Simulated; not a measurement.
**Band-structure calculation, with input and output: Zr$_{3}$TiSi$_{8}$**

The run: band-structure calculation of Zr$_{3}$TiSi$_{8}$ (C222, 12 atoms in the cell). Method and program: DFT PBE, scalar-relativistic, plane waves, PAW, no spin polarisation.

The structure was made by a generator, so it may or may not be a known phase. Figures and captions count atoms from 1; the log counts them from 0 in places.

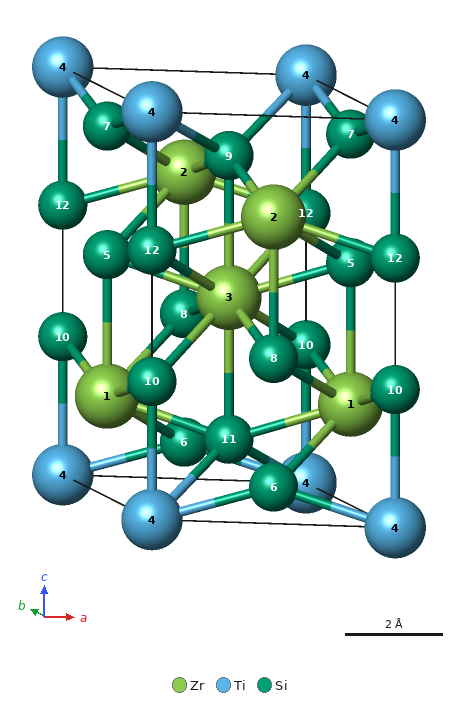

The structure (ball-and-stick view of the cell of the calculation, seen slightly off an axis; atoms are numbered from 1 in the order of the input). An atom can appear more than once, as a periodic image.

Input:
```yaml
crystal:
  lattice:
    - [2.5214625899, -4.4466533266, 0.0]
    - [2.5214625899, 4.4466533266, 0.0]
    - [0.0, 0.0, 8.6097405974]
  atoms:
    - { symbol: Zr, position: [0.0, 0.5, 0.2479485774] }
    - { symbol: Zr, position: [0.5, 0.0, 0.7520514226] }
    - { symbol: Zr, position: [0.5, 0.5, 0.5] }
    - { symbol: Ti, position: [0.0, 0.0, 0.0] }
    - { symbol: Si, position: [0.0, 0.5, 0.5949231474] }
    - { symbol: Si, position: [0.5, 0.0, 0.0898139074] }
    - { symbol: Si, position: [0.0, 0.5, 0.9101860926] }
    - { symbol: Si, position: [0.5, 0.0, 0.4050768526] }
    - { symbol: Si, position: [0.5, 0.5, 0.8479241399] }
    - { symbol: Si, position: [0.0, 0.0, 0.338738798] }
    - { symbol: Si, position: [0.5, 0.5, 0.1520758601] }
    - { symbol: Si, position: [0.0, 0.0, 0.661261202] }
basis:
  ecutwfc: 420
kpoints:
  mp_grid: { grid: [8, 8, 6] }
  band_path:
    path:
      - [[0.0, 0.0, 0.0], [-0.5, 0.5, 0.0], [-0.33038565, 0.66961435, 0.0]]
      - [[0.33038565, 0.33038565, 0.0], [0.0, 0.0, 0.0], [0.0, 0.0, 0.5], [0.33038565, 0.33038565, 0.5]]
      - [[-0.33038565, 0.66961435, 0.5], [-0.5, 0.5, 0.5], [-0.5, 0.5, 0.0]]
      - [[0.0, 0.0, 0.0], [0.0, 0.5, 0.0], [0.0, 0.5, 0.5], [0.0, 0.0, 0.5], [-0.5, 0.5, 0.5]]
    npoints: 10
hamiltonian:
  xc: pbe
scf:
  occupations: { method: gaussian, width: 0.1 }
  n_extra_bands: 30
output:
  forces: true
  stress: true
  eigenvalues: true
  populations: true
  dos: { projected: true, de: 0.02, nscf_kmesh: { grid: [10, 10, 8] } }
  bader: false
  write_density: true
  write_potential: true
  elf: true
  volumetric_format: npy
```

Run as:
```bash
dft run input.yaml --threads 4 --pin off --max-ram 8192MiB --backend cpu --events-out ev --progress --plain --runs-dir out
```

Output:
```
scf.n_extra_bands = 30 over 40 filled bands (N_el = 80.0): the run solves 70 bands
Engine: dft, aarch64-unknown-linux-gnu
Pseudopotentials: kind: paw
Pseudopotential: Zr, paw, valence charge 12, recommended cutoff 420 eV (normal), Zr.paw
Pseudopotential: Ti, paw, valence charge 12, recommended cutoff 420 eV (normal), Ti.paw
Pseudopotential: Si, paw, valence charge 4, recommended cutoff 420 eV (normal), Si.paw
Functional definition: PBE
  parameter kappa = 0.804
  parameter beta = 0.06672455060314922
  exchange = pbe_x(kappa = kappa, mu = beta*pi^2/3)
  correlation = pbe_c(beta = beta)
Crystal: 12 atoms, lattice volume = 193.066 Å³
Basis set: ecut = 420 eV, 3815 PW (Γ), exchange–correlation on 72×72×120 points (8 copies of the dense FFT grid, shifted against one another)
Bands: 70, of which v1, the nominal top of the filled ones, is band 40 counted from 1 (39 counted from 0)
Symmetry: 4 space group operations
Space group: C222 (ITA 21), of the structure as read, at distance tolerance 5.8e-5 Å
k-points: 84 of 384 (time reversal used)
Non-local potential: Zr, projectors of the file, l = 0: 3, l = 1: 2, l = 2: 2, l = 3: 2
Non-local potential: Ti, projectors of the file, l = 0: 3, l = 1: 2, l = 2: 3, l = 3: 1
Non-local potential: Si, projectors of the file, l = 0: 2, l = 1: 2, l = 2: 2
PAW form: soft (Blöchl's): semilocal exchange-correlation on the pseudo side does not see the compensation charge
PAW one-centre angular grid: Zr, 590 points (default); XC on 64 Gauss nodes
PAW one-centre angular grid: Ti, 590 points (default); XC on 64 Gauss nodes
PAW one-centre angular grid: Si, 110 points (default); XC on 64 Gauss nodes
Initial density: superposition of atomic densities (neutral atoms: chi_scale 0, normalization atom), corrected by the library's trained network
Initial wavefunctions: pseudopotential atomic-orbital guess
Functional: x = pbe(κ = 0.804, μ = 0.2195149727645171), c = pbe(β = 0.06672455060314922)
SCF iter   1: F=—  HF=-20144.180623 eV  |F-HF|=—  |Δ(HF+E_count)|=         —  Δρ=3.63e-3  dr2=6.14e-2  ethr=1.77e-3  ⟨swp⟩=5.1  Hψ=25314  notcnv=0  defer=972
preconditioner: auto → Kerker (q_TF=auto, 2.356 Å⁻¹)  [metal: Δε(μ)=0.013 eV  Ē_g=8.429 eV  σ=0.100 eV  W_gap=0.07  n_scr=36 (ndim 8)  ℏωp=18.5 eV  f_vac=0.000  D(μ)=3.94/eV (n_scr^D=22)]
SCF iter   2: F=—  HF=-20144.177339 eV  |F-HF|=—  |Δ(HF+E_count)|=   3.28e-3  Δρ=2.18e-3  dr2=2.70e-2  ethr=7.68e-5  ⟨swp⟩=1.0  Hψ=6804  notcnv=0  defer=1080
SCF iter   3: F=—  HF=-20144.174403 eV  |F-HF|=—  |Δ(HF+E_count)|=   2.94e-3  Δρ=2.55e-4  dr2=4.93e-4  ethr=3.38e-5  ⟨swp⟩=2.0  Hψ=5164  notcnv=0  defer=1080
SCF iter   4: F=—  HF=-20144.174352 eV  |F-HF|=—  |Δ(HF+E_count)|=   5.07e-5  Δρ=9.73e-5  dr2=4.49e-5  ethr=6.17e-7  ⟨swp⟩=2.0  Hψ=5583  notcnv=0  defer=1080
SCF iter   5: F=—  HF=-20144.174169 eV  |F-HF|=—  |Δ(HF+E_count)|=   1.83e-4  Δρ=1.68e-5  dr2=1.19e-6  ethr=5.61e-8  ⟨swp⟩=2.0  Hψ=5391  notcnv=0  defer=1081
SCF iter   6: F=—  HF=-20144.174169 eV  |F-HF|=—  |Δ(HF+E_count)|=   1.67e-7  Δρ=5.12e-6  dr2=1.03e-7  ethr=1.25e-10  ⟨swp⟩=15.8  Hψ=45745  notcnv=0
SCF iter   7: F=-20144.174169 eV  HF=-20144.174169 eV  |F-HF|=1.21e-9  |Δ(HF+E_count)|=   6.20e-9  Δρ=7.48e-7  dr2=1.76e-9  ethr=1.25e-10  ⟨swp⟩=6.1  Hψ=22046  notcnv=0
SCF 1 converged in 7 iterations: F = -20144.174169 eV  dr2 = 1.76e-9
  greatest PAW one-centre occupation: 0.999 electrons in one spin orbital (limit 2), on the Ti atom at site 3 (counted from 0), in its partial waves of l = 0
```

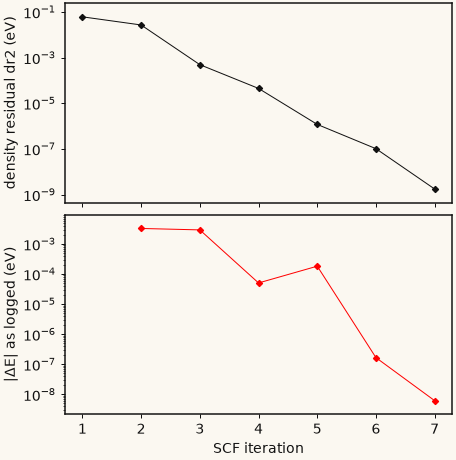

Convergence of the self-consistent field: density residual dr2 and size of the energy change against the SCF iteration. The residual falls at every step.

```
NSCF: frozen V_eff on 114 k-points
NSCF: frozen V_eff on 155 k-points
SCF converged after 7 iterations
Free energy (F): -20144.174169 eV
Harris-Foulkes:  -20144.174169 eV  (|F-HF|=1.21e-9)
Internal energy: -20144.154358 eV  (E = F + TS)
E sigma→0 (E₀):  -20144.164263 eV
Entropy (-TS):   -0.019811 eV (-1.651 meV/atom)
Fermi energy:    12.141286 eV
--- Per-component energies (eV) ---
  E_band       = -289.789001
  E_kinetic    = 1609.955228
  E_local      = -3275.069990  (includes V_loc(G=0)·N_el)
  E_nonlocal   = 448.780255
  E_hartree    = 1220.156522
  E_xc         = -1035.302652
  E_vxc        = -1084.228572  (∫ρ·V_xc dr)
  E_paw        = -14009.553401  (= ΣΔE_a)
  E_vpaw       = -429.540553  (= ΣTr[D̂ρ^β])
  E_aug_tail   = 0.000252  (compensation charges beyond the density's cutoff)
  E_ewald      = -5103.120572
  E_smearing   = -0.019811  (= −TS)
  E_closure    = 0.000000  (closes the sum)
  Σ components = -20144.174169   (vs F -20144.174169, Δ=0.00e0)
--- Forces (eV/Å), atoms counted from 1 ---
  atom   1  Zr     0.00000000     0.00000000     0.00145685
  atom   2  Zr     0.00000000     0.00000000    -0.00145685
  atom   3  Zr     0.00000000     0.00000000     0.00000000
  atom   4  Ti     0.00000000     0.00000000     0.00000000
  atom   5  Si     0.00000000     0.00000000    -0.00056513
  atom   6  Si     0.00000000     0.00000000    -0.00140313
  atom   7  Si     0.00000000     0.00000000     0.00140313
  atom   8  Si     0.00000000     0.00000000     0.00056513
  atom   9  Si     0.00000000     0.00000000    -0.00382881
  atom  10  Si    -0.00000000     0.00000000     0.00061894
  atom  11  Si     0.00000000     0.00000000     0.00382881
  atom  12  Si    -0.00000000     0.00000000    -0.00061894
  max |Σ_I F_I| component: 4.34e-18 eV/Å
--- Stress (GPa, compression-positive) ---
        0.012717       0.000000       0.000000
        0.000000       0.010817       0.000000
        0.000000       0.000000       0.011440
  P = ⅓ Tr σ = 0.0117 GPa (0.117 kbar)
--- Band table (eV; the first three rows and the last of 84) ---
  k-point 0: bands = ["-44.4110", "-35.8065", "-35.7848", "-35.7644", "-20.6941", "-20.6897", "-20.6889", "-14.0830", "-14.0331", "-14.0285", "-13.9648", "-13.9546", "-13.9478", "-13.8812", "-13.8430", "-13.8327", "0.4437", "2.2883", "2.3167", "5.5184", "6.1668", "6.4858", "6.5155", "7.1985", "7.2045", "7.8873", "7.9700", "8.1023", "8.6898", "9.8359", "9.8797", "9.9239", "10.0008", "10.1952", "10.6010", "10.6080", "10.7413", "11.0069", "11.1784", "11.2607", "11.4144", "13.4793", "13.6918", "14.7055", "14.9306", "14.9649", "15.6807", "15.6867", "15.8182", "15.9349", "15.9679", "16.2526", "16.5389", "16.5397", "16.5780", "16.7014", "16.7278", "17.0871", "17.2019", "17.3719", "17.5928", "17.6417", "17.8235", "17.8302", "17.8416", "18.3840", "18.3964", "18.6469", "18.8294", "19.6701"]
  k-point 1: bands = ["-44.4110", "-35.8065", "-35.7848", "-35.7644", "-20.6941", "-20.6897", "-20.6889", "-14.0828", "-14.0331", "-14.0296", "-13.9647", "-13.9549", "-13.9455", "-13.8813", "-13.8442", "-13.8325", "0.4997", "1.7825", "2.8802", "5.4699", "5.7770", "6.3198", "6.6845", "7.2254", "7.7202", "7.7260", "7.9409", "8.1473", "8.6716", "9.6500", "9.9960", "10.1267", "10.2216", "10.2355", "10.5690", "10.6253", "10.7371", "10.9808", "11.1537", "11.2512", "11.2711", "12.5961", "14.0925", "14.6901", "14.8653", "14.9146", "15.4601", "15.6199", "15.8271", "15.8957", "15.9319", "16.2782", "16.5761", "16.6318", "16.7254", "16.7442", "16.7665", "17.2257", "17.2568", "17.3961", "17.6637", "17.7107", "17.8371", "17.8773", "17.9707", "18.2476", "18.8898", "18.9036", "19.1012", "19.4557"]
  k-point 2: bands = ["-44.4110", "-35.8065", "-35.7849", "-35.7644", "-20.6941", "-20.6897", "-20.6889", "-14.0825", "-14.0331", "-14.0316", "-13.9646", "-13.9555", "-13.9410", "-13.8814", "-13.8467", "-13.8321", "0.6632", "1.3359", "3.5061", "4.8817", "5.7512", "6.1218", "6.9109", "7.2867", "7.5454", "7.5672", "8.3455", "8.6137", "8.6190", "9.5877", "9.9933", "10.3200", "10.5117", "10.5469", "10.6029", "10.6209", "10.7083", "10.9289", "10.9891", "11.1180", "11.2253", "11.5593", "14.0325", "14.5391", "14.6752", "14.8590", "15.0214", "15.5186", "15.8291", "15.8616", "16.0566", "16.2859", "16.7442", "16.7889", "16.8519", "16.9145", "16.9744", "17.2587", "17.2962", "17.5128", "17.6264", "17.9166", "17.9241", "17.9646", "18.4745", "18.6153", "19.0575", "19.3671", "19.6235", "19.9904"]
  k-point 83: bands = ["-44.4109", "-35.7857", "-35.7847", "-35.7846", "-20.6959", "-20.6900", "-20.6894", "-14.1098", "-14.0901", "-14.0152", "-13.9830", "-13.9676", "-13.9567", "-13.8740", "-13.8161", "-13.8003", "2.5301", "2.5867", "2.7803", "2.8172", "5.3477", "5.4362", "5.4739", "5.5142", "8.2743", "8.3950", "8.4635", "8.6006", "9.7598", "9.8875", "9.9738", "10.0720", "10.7004", "10.7830", "10.8397", "11.0201", "11.8197", "11.8261", "11.8508", "11.8687", "12.7916", "12.8667", "12.9700", "13.0436", "13.8706", "13.8727", "13.9508", "14.0493", "14.8540", "15.3107", "15.4966", "15.5397", "15.6699", "16.3162", "16.4430", "16.8343", "17.0906", "17.0909", "17.2735", "17.3157", "18.0194", "18.5349", "18.7657", "18.9108", "19.4583", "19.7074", "19.7806", "19.8935", "19.9466", "20.0219"]
--- Löwdin populations: 12 sites ---
  site symbol       q [e]
     0     Zr     11.8497
     1     Zr     11.8497
     2     Zr     11.8093
     3     Ti     11.4643
     4     Si      4.0136
     5     Si      4.0744
     6     Si      4.0744
     7     Si      4.0136
     8     Si      4.0440
     9     Si      4.0379
    10     Si      4.0440
    11     Si      4.0379
  spilling = 0.008590 (of n_electrons = 80.000000)
```

File populations.tsv:
```
# site	symbol	l	j	q
# orbitals = lowdin
# n_electrons = 80.000000
# spilling = 0.008590
0	Zr	0_4S	-	1.924947
0	Zr	0_5S	-	0.476666
0	Zr	1_4P	-	5.977330
0	Zr	2_4D	-	3.470727
1	Zr	0_4S	-	1.924947
1	Zr	0_5S	-	0.476666
1	Zr	1_4P	-	5.977330
1	Zr	2_4D	-	3.470727
2	Zr	0_4S	-	1.925518
2	Zr	0_5S	-	0.473766
2	Zr	1_4P	-	5.978052
2	Zr	2_4D	-	3.431945
3	Ti	0_3S	-	1.909185
3	Ti	0_4S	-	0.497388
3	Ti	1_3P	-	5.990711
3	Ti	2_3D	-	3.067049
4	Si	0_3S	-	1.289655
4	Si	1_3P	-	2.723933
5	Si	0_3S	-	1.316998
5	Si	1_3P	-	2.757395
6	Si	0_3S	-	1.316998
6	Si	1_3P	-	2.757395
7	Si	0_3S	-	1.289655
7	Si	1_3P	-	2.723933
8	Si	0_3S	-	1.308475
8	Si	1_3P	-	2.735539
9	Si	0_3S	-	1.300535
9	Si	1_3P	-	2.737405
10	Si	0_3S	-	1.308475
10	Si	1_3P	-	2.735539
11	Si	0_3S	-	1.300535
11	Si	1_3P	-	2.737405
```

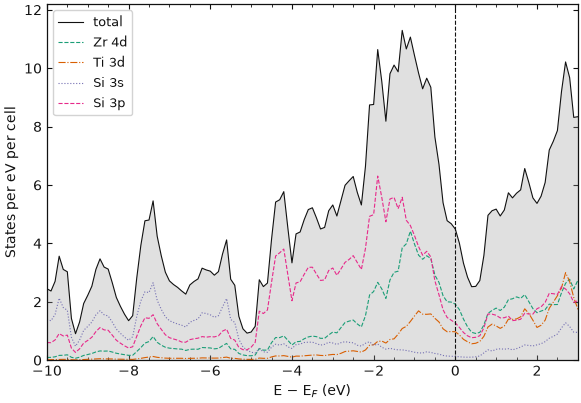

Density of states (projected on Löwdin-orthogonalised atomic shells), with energies from the Fermi level. There are states at the Fermi level: a metal at this level of theory.

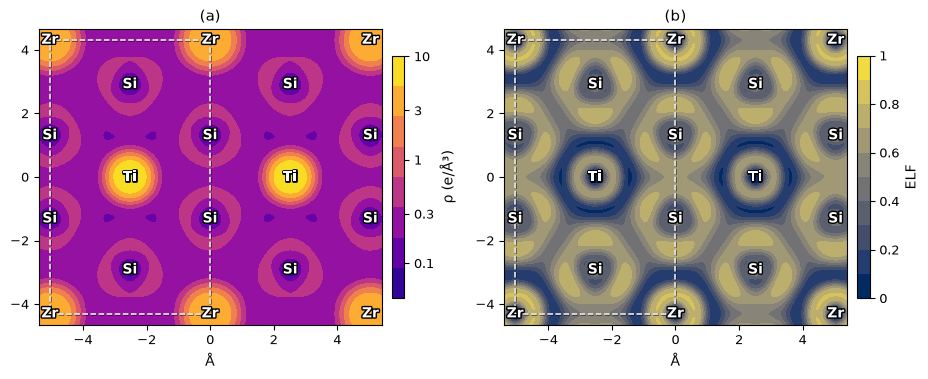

(a) valence charge density (pseudo); (b) electron localisation function on the (010) plane of the conventional cell. The section cuts through Zr, Ti and Si sites. Ti–Si (2.84 Å): ρ at the midpoint is about 0.23 e/Å³; the ELF is about 0.40 at the midpoint. Zr–Si (2.88 Å): ρ at the midpoint is about 0.25 e/Å³; the ELF is about 0.35 at the midpoint; a polar contact without a shared pair, in a metal. Zr–Si (2.88 Å): ρ is about 0.25 e/Å³ halfway; the ELF is about 0.35 at the midpoint; a polar contact without a shared pair, in a metal. Ti–Si (2.92 Å): the density is about 0.21 e/Å³ at the midpoint; the ELF is about 0.45 at the midpoint. Zr–Si (3.00 Å): ρ is about 0.21 e/Å³ halfway; the ELF is about 0.30 at the midpoint; a polar contact without a shared pair, in a metal. Away from the nuclei the density in this plane falls to 0.17 e/Å³ at its lowest. The strong features right at Zr and Ti lie inside the PAW spheres (semicore, d or f shells) and say nothing about bonding. In a PAW calculation such maps are meaningful between the atoms, not at the nuclei.

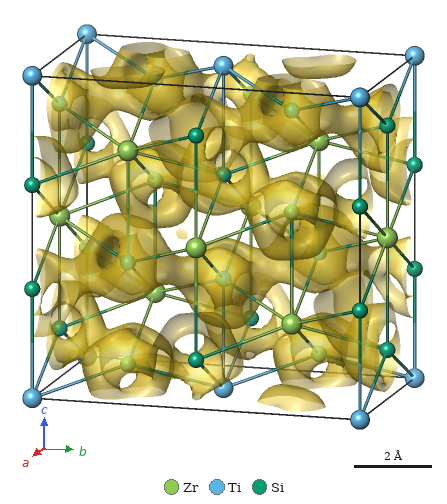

Isosurface of the electron localisation function at 0.65 (yellow), seen slightly off an axis. Only the valence region is drawn (cores and ρ < 0.01 e/Å³ removed). Sticks mark near contacts. The outline is the cell set on symmetry axes. Values along the shortest contacts: Ti–Si (2.67 Å): the ELF is about 0.40 at the midpoint. Zr–Si (2.67 Å): the ELF is about 0.35 at the midpoint; a polar contact without a shared pair, in a metal.

Results in brief:

| quantity | value |
| --- | --- |
| outcome | converged |
| space group (tolerance 0.01 Å) | C222 (21) |
| electrons treated | 80 |
| free energy | −20144.1742 eV |
| Fermi energy | 12.141 eV |
| gap on the k-point mesh | none (metallic) |
| pressure | 0.01 GPa |
| largest force (length of the vector) | 0.004 eV/Å |
| hardware | 4 threads of Arm Neoverse V1, 24 GiB of memory available, shared host |
| wall time | 2.5 min (CPU time 9.8 min) |
| peak memory | 1.7 GiB |
